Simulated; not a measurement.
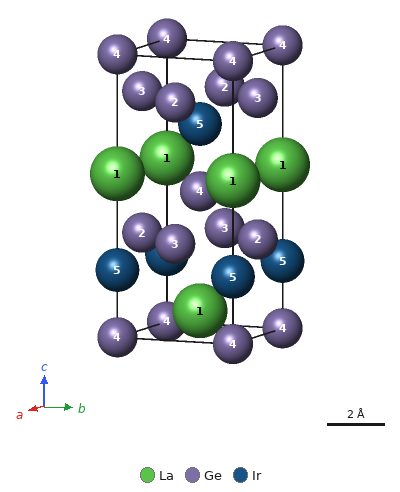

Fig. 1: The input geometry (spheres-only view of the cell 2 times as large as that of the calculation, set on its symmetry axes, seen slightly off an axis; atoms are numbered from 1 in the order of the input).

**Run report: LaGe$_{3}$Ir, geometry relaxation**

System: LaGe$_{3}$Ir (I4mm, 5 atoms in the cell).
Method: DFT PBE, scalar-relativistic, plane waves, PAW, no spin polarisation.

The structure derives from a Materials Project entry. Figures and captions count atoms from 1; the log counts them from 0 in places.

## Input
```yaml
crystal:
  lattice:
    - [-2.2236166581, 2.2236166581, 5.0517630417]
    - [2.2236166581, -2.2236166581, 5.0517630417]
    - [2.2236166581, 2.2236166581, -5.0517630417]
  atoms:
    - { symbol: La, position: [0.5786028084, 0.5786028084, 0.0] }
    - { symbol: Ge, position: [0.3426391439, 0.8426391439, 0.5] }
    - { symbol: Ge, position: [0.8426391439, 0.3426391439, 0.5] }
    - { symbol: Ge, position: [0.0006559796, 0.0006559796, 0.0] }
    - { symbol: Ir, position: [0.2385004144, 0.2385004144, 0.0] }
basis:
  ecutwfc: 420
  ecutrho_ratio: 4
kpoints:
  mp_grid: { grid: [12, 12, 12] }
hamiltonian:
  xc: pbe
scf:
  occupations: { method: gaussian, width: 0.05 }
output:
  forces: true
  stress: true
  eigenvalues: true
  populations: true
  efg:
    contact_densities: true
    quadrupole_moments_barn: { Ge: -0.196, Ir: 0.751, La: 0.206 }
relax:
  f_tol: 0.01
  max_steps: 40
```

Command:
```bash
dft run input.yaml --threads 2 --pin off --max-ram 5120MiB --backend cpu --events-out ev --progress --plain --runs-dir out
```

## Log
```
Warning: output.stress: scf.convergence.dr2_threshold = 1e-7 eV (the SCF's general default) is looser than the 5e-10 eV advised for a printed stress (1e-10 eV for each atom of the cell: 5). What an SCF threshold leaves in a stress goes as its square root, and in the free energy as the threshold itself, and one threshold admits the most on a small cell: of the crystals measured, under no hybrid functional and no lock of the moments, on runs that ended without the residual-converged pass, on stresses that held no estimate of that error, the worst erred by over 100 MPa in a component at 1e-7 eV an atom and by under 5 at 1e-10. Every solve of this run answers to scf.convergence.dr2_threshold, and the tensor of one is reported: a single SCF on the reported geometry and on this run's grids (its basis.xc_grid and basis.ecutrho_ratio typed), with scf.convergence.dr2_threshold at 5e-10 eV or tighter, prints it and tightens no other solve. Else set scf.convergence.dr2_threshold to 5e-10 eV or tighter. The threshold is an SCF's pass mark: one that does not reach it within its budget of iterations ends unconverged, or closes short of it on a stop that the run arms, and scf.convergence.dr2_threshold's page says what that costs each kind of run
La: projections on atomic orbitals take those of the free atom [Kr 4d10] 4f0 5s2 5p6 5d1 6s2, of charge +0.00 (hamiltonian.pseudopotentials.projection_atoms); the dataset's partial waves leave at most 1.9e-5 of an orbital's norm unspanned inside its sphere
La, Ir: output.efg is read without spin–orbit coupling, which moves field gradients at and beside such atoms by some per cent and up to a factor of two; PAW files take it under magnetization.noncollinear and magnetization.spin_orbit
Engine: dft, aarch64-unknown-linux-gnu
Pseudopotentials: kind: paw
Pseudopotential: La, paw, valence charge 11, recommended cutoff 420 eV (normal), La.paw
Pseudopotential: Ge, paw, valence charge 14, recommended cutoff 420 eV (normal), Ge.paw
Pseudopotential: Ir, paw, valence charge 17, recommended cutoff 420 eV (normal), Ir.paw
Functional definition: PBE
  parameter kappa = 0.804
  parameter beta = 0.06672455060314922
  exchange = pbe_x(kappa = kappa, mu = beta*pi^2/3)
  correlation = pbe_c(beta = beta)
Crystal: 5 atoms, lattice volume = 99.913 Å³
Basis set: ecut = 420 eV, 1977 PW (Γ), exchange–correlation on 80×80×80 points (8 copies of the dense FFT grid, shifted against one another)
Bands: 42, of which v1, the nominal top of the filled ones, is band 35 counted from 1 (34 counted from 0)
Symmetry: 8 space group operations
Space group: I4mm (ITA 107), of the structure as read, at distance tolerance 4.6e-5 Å
k-points: 163 of 1728 (time reversal used)
Non-local potential: La, projectors of the file, l = 0: 3, l = 1: 2, l = 2: 2, l = 3: 3
Non-local potential: Ge, projectors of the file, l = 0: 2, l = 1: 2, l = 2: 3, l = 3: 1
Non-local potential: Ir, projectors of the file, l = 0: 3, l = 1: 2, l = 2: 2, l = 3: 1
PAW form: soft (Blöchl's): semilocal exchange-correlation on the pseudo side does not see the compensation charge
PAW one-centre angular grid: La, 590 points (default); XC on 64 Gauss nodes
PAW one-centre angular grid: Ge, 590 points (default); XC on 64 Gauss nodes
PAW one-centre angular grid: Ir, 590 points (default); XC on 64 Gauss nodes
Initial density: superposition of atomic densities (neutral atoms: chi_scale 0, normalization atom), corrected by the library's trained network
Initial wavefunctions: pseudopotential atomic-orbital guess
Functional: x = pbe(κ = 0.804, μ = 0.2195149727645171), c = pbe(β = 0.06672455060314922)
SCF iter   1: F=—  HF=-31073.949699 eV  |F-HF|=—  |Δ(HF+E_count)|=         —  Δρ=3.38e-3  dr2=1.00e-2  ethr=1.77e-3  ⟨swp⟩=5.7  Hψ=22811  notcnv=0
preconditioner: auto → Kerker (q_TF=auto, 2.571 Å⁻¹)  [metal: Δε(μ)=0.004 eV  Ē_g=17.343 eV  σ=0.050 eV  W_gap=0.04  n_scr=32 (ndim 8)  ℏωp=28.8 eV  f_vac=0.000  D(μ)=1.58/eV (n_scr^D=10)]
SCF iter   2: F=—  HF=-31073.950714 eV  |F-HF|=—  |Δ(HF+E_count)|=   1.02e-3  Δρ=1.96e-3  dr2=3.20e-3  ethr=1.43e-5  ⟨swp⟩=2.2  Hψ=13744  notcnv=0  defer=7
SCF iter   3: F=—  HF=-31073.951221 eV  |F-HF|=—  |Δ(HF+E_count)|=   5.07e-4  Δρ=7.95e-4  dr2=1.02e-3  ethr=4.58e-6  ⟨swp⟩=2.0  Hψ=8379  notcnv=0  defer=7
SCF iter   4: F=—  HF=-31073.951157 eV  |F-HF|=—  |Δ(HF+E_count)|=   6.42e-5  Δρ=1.98e-4  dr2=4.35e-5  ethr=1.46e-6  ⟨swp⟩=2.0  Hψ=9140  notcnv=0  defer=21
SCF iter   5: F=—  HF=-31073.951162 eV  |F-HF|=—  |Δ(HF+E_count)|=   4.51e-6  Δρ=6.26e-5  dr2=5.65e-6  ethr=6.21e-8  ⟨swp⟩=2.0  Hψ=11453  notcnv=0  defer=22
SCF iter   6: F=-31073.951161 eV  HF=-31073.951162 eV  |F-HF|=1.14e-6  |Δ(HF+E_count)|=   5.34e-8  Δρ=2.63e-5  dr2=8.94e-7  ethr=3.57e-9  ⟨swp⟩=9.0  Hψ=30754  notcnv=0
SCF 1 converged in 6 iterations: F = -31073.951161 eV  dr2 = 8.94e-7
  greatest PAW one-centre occupation: 1.000 electrons in one spin orbital (limit 2), on the Ir atom at site 4 (counted from 0), in its partial waves of l = 0
relax step   1: F+E_penalty+E_count = -31073.95116054 eV  Δ(F+E_penalty+E_count) = +0.000e0 eV  max|allowed force component| = 1.118e-1 eV/Å  Δτ_max = 0.0000 Å  (6 SCF iters, dr2 threshold 2.50e-6 eV, accepted)
Initial density: handed on by an earlier stage of this run
Initial wavefunctions: those handed on with the density
iter 1 solved again at ethr=1.35e-6 eV; its pass at ethr=3.10e-3 eV (dr2=9.47e-4 eV) is discarded
SCF iter   1: F=—  HF=-31073.952494 eV  |F-HF|=—  |Δ(HF+E_count)|=         —  Δρ=7.82e-4  dr2=9.70e-4  ethr=1.35e-6  ⟨swp⟩=2.0  Hψ=18987  notcnv=0  defer=316
preconditioner: auto → Kerker (q_TF=auto, 2.571 Å⁻¹)  [metal: Δε(μ)=0.007 eV  Ē_g=17.361 eV  σ=0.050 eV  W_gap=0.08  n_scr=32 (ndim 8)  ℏωp=28.8 eV  f_vac=0.000  D(μ)=1.67/eV (n_scr^D=10)]
SCF iter   2: F=—  HF=-31073.952362 eV  |F-HF|=—  |Δ(HF+E_count)|=   1.32e-4  Δρ=4.65e-4  dr2=4.16e-4  ethr=1.35e-6  ⟨swp⟩=1.2  Hψ=6532  notcnv=0  defer=316
SCF iter   3: F=—  HF=-31073.952265 eV  |F-HF|=—  |Δ(HF+E_count)|=   9.67e-5  Δρ=1.82e-4  dr2=8.63e-5  ethr=5.95e-7  ⟨swp⟩=2.0  Hψ=8834  notcnv=0  defer=316
SCF iter   4: F=—  HF=-31073.952251 eV  |F-HF|=—  |Δ(HF+E_count)|=   1.42e-5  Δρ=6.85e-5  dr2=4.18e-6  ethr=1.23e-7  ⟨swp⟩=2.0  Hψ=7962  notcnv=0  defer=316
SCF iter   5: F=-31073.952251 eV  HF=-31073.952251 eV  |F-HF|=2.85e-7  |Δ(HF+E_count)|=   6.57e-8  Δρ=1.67e-5  dr2=3.95e-7  ethr=1.12e-9  ⟨swp⟩=10.3  Hψ=32080  notcnv=0
SCF 2 converged in 5 iterations: F = -31073.952251 eV  dr2 = 3.95e-7
relax step   2: F+E_penalty+E_count = -31073.95225102 eV  Δ(F+E_penalty+E_count) = -1.090e-3 eV  max|allowed force component| = 1.078e-2 eV/Å  Δτ_max = 0.0122 Å  (5 SCF iters, dr2 threshold 7.81e-7 eV, accepted)
SCF iter   1: F=—  HF=-31073.952251 eV  |F-HF|=—  |Δ(HF+E_count)|=         —  Δρ=5.18e-5  dr2=1.36e-6  ethr=5.82e-8  ⟨swp⟩=2.0  Hψ=11424  notcnv=0
preconditioner: auto → Kerker (q_TF=auto, 2.571 Å⁻¹)  [metal: Δε(μ)=0.005 eV  Ē_g=17.356 eV  σ=0.050 eV  W_gap=0.06  n_scr=32 (ndim 8)  ℏωp=28.8 eV  f_vac=0.000  D(μ)=1.66/eV (n_scr^D=10)]
SCF iter   2: F=—  HF=-31073.952258 eV  |F-HF|=—  |Δ(HF+E_count)|=   7.14e-6  Δρ=3.03e-5  dr2=4.76e-7  ethr=1.94e-9  ⟨swp⟩=2.1  Hψ=13022  notcnv=0
SCF iter   3: F=-31073.952258 eV  HF=-31073.952258 eV  |F-HF|=6.24e-8  |Δ(HF+E_count)|=   2.25e-8  Δρ=7.74e-6  dr2=6.04e-8  ethr=1.43e-10  ⟨swp⟩=5.9  Hψ=30662  notcnv=0
SCF 3 converged in 3 iterations: F = -31073.952258 eV  dr2 = 6.04e-8
relax step   3: F+E_penalty+E_count = -31073.95225818 eV  Δ(F+E_penalty+E_count) = -7.166e-6 eV  max|allowed force component| = 2.105e-3 eV/Å  Δτ_max = 0.0009 Å  (3 SCF iters, accepted)
```

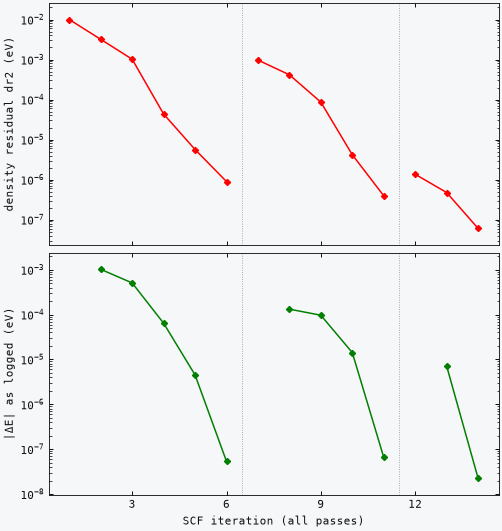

Fig. 2: Convergence of the self-consistent field: density residual dr2 and size of the energy change against the SCF iteration. The dotted lines part the SCF passes of the relaxation: geometry steps, rejected trials and re-solves on a re-selected basis. The passes take 6, 5 and 3 iterations.

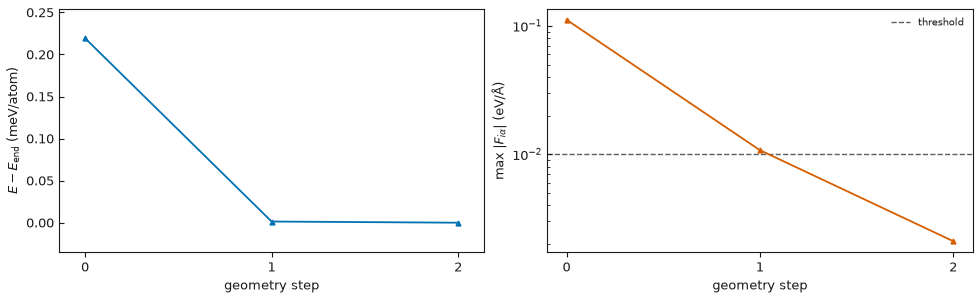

Fig. 3: Progress of the relaxation, step by step (the first geometry is step 0 here and step 1 in the log). Over 2 geometry steps the energy falls by 0.2 meV per atom. The largest force component goes from 0.11 to 0.0021 eV/Å. Ge4 moves most: 0.011 Å. By element the largest moves are Ge 0.011 Å, La 0.009 Å, Ir 0.006 Å. The cell doesn't change. Among the contacts that change: La1–Ir5 3.436 → 3.451 Å, Ge2–Ge4 2.737 → 2.729 Å, Ge4–Ir5 2.403 → 2.409 Å, La1–Ge4 3.242 → 3.247 Å. The space group stays I4mm (No. 107). (Atoms are counted from 1 in the order of the input.)

```
SCF converged after 3 iterations
Free energy (F): -31073.952258 eV
Harris-Foulkes:  -31073.952258 eV  (|F-HF|=6.24e-8)
Internal energy: -31073.950179 eV  (E = F + TS)
E sigma→0 (E₀):  -31073.951219 eV
Entropy (-TS):   -0.002079 eV (-0.416 meV/atom)
Fermi energy:    14.133518 eV
--- Per-component energies (eV) ---
  E_band       = -499.047815
  E_kinetic    = 1151.997058
  E_local      = -8987.176382  (includes V_loc(G=0)·N_el)
  E_nonlocal   = 1423.547723
  E_hartree    = 3895.036265
  E_xc         = -636.446970
  E_vxc        = -644.827488  (∫ρ·V_xc dr)
  E_paw        = -20699.085257  (= ΣΔE_a)
  E_vpaw       = -1232.671819  (= ΣTr[D̂ρ^β])
  E_aug_tail   = 0.001019  (compensation charges beyond the density's cutoff)
  E_ewald      = -7221.823635
  E_smearing   = -0.002079  (= −TS)
  E_closure    = 0.000000  (closes the sum)
  Σ components = -31073.952258   (vs F -31073.952258, Δ=0.00e0)
--- Forces (eV/Å), atoms counted from 1 ---
  atom   1  La     0.00000000    -0.00000000    -0.00207770
  atom   2  Ge     0.00000000     0.00000000     0.00117089
  atom   3  Ge    -0.00000000     0.00000000     0.00117089
  atom   4  Ge    -0.00000000     0.00000000    -0.00026656
  atom   5  Ir    -0.00000000    -0.00000000     0.00013757
  max |Σ_I F_I| component: 1.35e-4 eV/Å
--- Stress (GPa, compression-positive) ---
        1.953611      -0.000000      -0.000000
       -0.000000       1.953611      -0.000000
       -0.000000       0.000000       2.104176
  P = ⅓ Tr σ = 2.0038 GPa (20.038 kbar)
--- PAW observables at the nuclei: V_zz in 10²¹ V/m², potentials from the cell's mean, atoms counted from 1 ---
  atom   1  La V_zz =    +0.931629   η = 0.0000   by run symmetry: allowed   C_q = +4.6405 MHz
            electrostatic potential = -9879.144064 V   contact ρ = 2247058.691193 e/Å³
  atom   2  Ge V_zz =   +15.546493   η = 0.2270   by run symmetry: allowed   C_q = -73.6789 MHz
            electrostatic potential = -4328.690134 V   contact ρ = 210259.679317 e/Å³
  atom   3  Ge V_zz =   +15.546493   η = 0.2270   by run symmetry: allowed   C_q = -73.6789 MHz
            electrostatic potential = -4328.690134 V   contact ρ = 210259.679317 e/Å³
  atom   4  Ge V_zz =    -9.962453   η = 0.0000   by run symmetry: allowed   C_q = +47.2146 MHz
            electrostatic potential = -4328.859187 V   contact ρ = 210258.230176 e/Å³
  atom   5  Ir V_zz =   -10.327400   η = 0.0000   by run symmetry: allowed   C_q = -187.5363 MHz
            electrostatic potential = -15784.141626 V   contact ρ = 11166115.115422 e/Å³
--- Band table (eV; the first three rows and the last of 163) ---
  k-point 0: bands = ["-77.9226", "-34.8654", "-34.8654", "-34.8392", "-18.6692", "-10.5836", "-10.5672", "-10.5443", "-10.5441", "-10.5441", "-10.4640", "-10.4563", "-10.4404", "-10.4404", "-10.4347", "-10.3670", "-10.3450", "-10.3178", "-10.3047", "-10.3047", "-2.5243", "-2.3628", "-2.3628", "1.9984", "6.6711", "6.6849", "9.2310", "9.2310", "10.1166", "10.9151", "11.3631", "11.4989", "12.6590", "12.6590", "14.0880", "14.0880", "15.3537", "15.4494", "15.9795", "16.0030", "16.0030", "16.1437"]
  k-point 1: bands = ["-77.9226", "-34.8655", "-34.8655", "-34.8392", "-18.6679", "-10.5826", "-10.5639", "-10.5463", "-10.5435", "-10.5434", "-10.4675", "-10.4549", "-10.4427", "-10.4405", "-10.4343", "-10.3668", "-10.3448", "-10.3187", "-10.3049", "-10.3047", "-2.5207", "-2.3859", "-2.3759", "2.1237", "6.4981", "6.6722", "9.0159", "9.3152", "10.3356", "11.1693", "11.2765", "11.4513", "12.7126", "12.8200", "13.3649", "13.8835", "15.5463", "15.6220", "15.9823", "15.9873", "16.0053", "16.1538"]
  k-point 2: bands = ["-77.9226", "-34.8657", "-34.8657", "-34.8390", "-18.6642", "-10.5802", "-10.5545", "-10.5505", "-10.5428", "-10.5419", "-10.4772", "-10.4510", "-10.4486", "-10.4407", "-10.4331", "-10.3661", "-10.3440", "-10.3205", "-10.3055", "-10.3049", "-2.5142", "-2.4379", "-2.4118", "2.4750", "6.0888", "6.6304", "8.7605", "9.5191", "10.4900", "11.0065", "11.3870", "11.6948", "12.4351", "12.7751", "13.1305", "13.7328", "15.6199", "15.8431", "15.9420", "15.9920", "16.0209", "16.1717"]
  k-point 162: bands = ["-77.9226", "-34.8654", "-34.8654", "-34.8393", "-18.6677", "-10.5847", "-10.5670", "-10.5441", "-10.5441", "-10.5441", "-10.4640", "-10.4532", "-10.4403", "-10.4403", "-10.4361", "-10.3673", "-10.3443", "-10.3190", "-10.3046", "-10.3046", "-2.6661", "-2.3705", "-2.3705", "2.8369", "5.3340", "6.4912", "9.6850", "9.6850", "9.6906", "11.4087", "11.6701", "11.6701", "11.9339", "13.8426", "14.9527", "14.9527", "15.1100", "15.4540", "15.9511", "15.9546", "16.0813", "16.0813"]
--- Relaxed structure (3 steps of the walk, 3 accepted, 0 SCFs on fresh bases) ---
  F+E_penalty+E_count = -31073.95225818 eV   max|allowed force component| = 2.105e-3 eV/Å
  atoms:
    - { symbol: La, position: [0.5795286692996776, 0.5795286692996776, 2.517175737322474e-35] }
    - { symbol: Ge, position: [0.3430219863459767, 0.8430219863459767, 0.5] }
    - { symbol: Ge, position: [0.8430219863459767, 0.3430219863459767, 0.5] }
    - { symbol: Ge, position: [-0.00046458379633783104, -0.00046458379633783104, -7.381008855568159e-34] }
    - { symbol: Ir, position: [0.237929432004707, 0.237929432004707, 5.854463569708077e-34] }
--- Löwdin populations: 5 sites ---
  site symbol       q [e]
     0     La     10.7678
     1     Ge     14.0988
     2     Ge     14.0988
     3     Ge     14.1612
     4     Ir     16.6510
  spilling = 0.003177 (of n_electrons = 70.000000)
```

## Trajectory as extended XYZ (Å, eV, eV/Å), 3 frames, from step=1 to step=3
```
5
Lattice="-2.2236 2.2236 5.0518 2.2236 -2.2236 5.0518 2.2236 2.2236 -5.0518" Properties=species:S:1:pos:R:3:forces:R:3 step=1 energy=-31073.95116
La    0.0000    0.0000    5.8459    0.0000   0.0000   0.0311
Ge    2.2236    0.0000    3.4619    0.0000   0.0000   0.0570
Ge    0.0000    2.2236    3.4619    0.0000   0.0000   0.0570
Ge    0.0000    0.0000    0.0066    0.0000   0.0000  -0.1120
Ir    0.0000    0.0000    2.4097    0.0000   0.0000  -0.0340
5
Lattice="-2.2236 2.2236 5.0518 2.2236 -2.2236 5.0518 2.2236 2.2236 -5.0518" Properties=species:S:1:pos:R:3:forces:R:3 step=2 energy=-31073.95225
La    0.0000    0.0000    5.8555    0.0000   0.0000   0.0001
Ge    2.2236    0.0000    3.4662    0.0000   0.0000  -0.0055
Ge    0.0000    2.2236    3.4662    0.0000   0.0000  -0.0055
Ge    0.0000    0.0000   -0.0056    0.0000   0.0000   0.0109
Ir    0.0000    0.0000    2.4037    0.0000   0.0000   0.0005
5
Lattice="-2.2236 2.2236 5.0518 2.2236 -2.2236 5.0518 2.2236 2.2236 -5.0518" Properties=species:S:1:pos:R:3:forces:R:3 step=3 energy=-31073.95226
La    0.0000    0.0000    5.8553    0.0000   0.0000  -0.0021
Ge    2.2236    0.0000    3.4657    0.0000   0.0000   0.0012
Ge    0.0000    2.2236    3.4657    0.0000   0.0000   0.0012
Ge    0.0000    0.0000   -0.0047    0.0000   0.0000  -0.0003
Ir    0.0000    0.0000    2.4039    0.0000   0.0000   0.0001
```

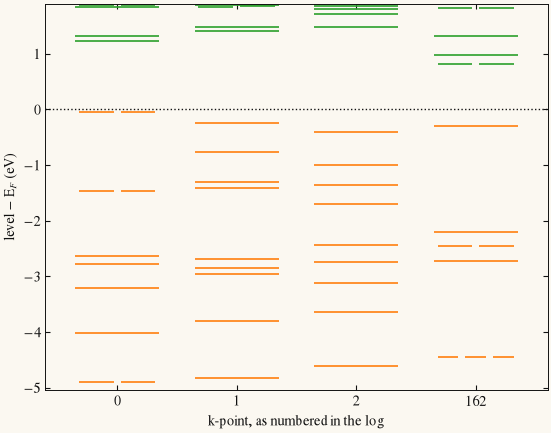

Fig. 4: Kohn–Sham levels near the Fermi level (dotted) at the few k-points that the log prints; levels within 0.02 eV of each other stand side by side. The system is metallic on the full mesh.

## Results in brief

```tsv
quantity	value
outcome	converged
space group (tolerance 0.01 Å)	I4mm (107)
electrons treated	70
free energy	−31073.9523 eV
Fermi energy	14.134 eV
gap on the k-point mesh	none (metallic)
pressure	2.00 GPa
final volume	99.91 Å³
field gradient V_zz (10²¹ V/m²)	La 0.93, Ge 15.55, Ge 15.55, Ge −9.96, Ir −10.33
largest force (length of the vector) at the end	0.002 eV/Å
final cell	a = 5.951 Å, b = 5.951 Å, c = 5.951 Å, α = 136.11°, β = 136.11°, γ = 63.80°
hardware	2 threads of Arm Neoverse V1, 24 GiB of memory available, shared host
wall time	1.8 min (CPU time 3.7 min)
peak memory	0.87 GiB
```

## Remarks

Warnings of the run: the field gradients leave out spin–orbit coupling; the SCF threshold is looser than advised for the printed stress. Spin–orbit coupling is left out, which matters for Ir.
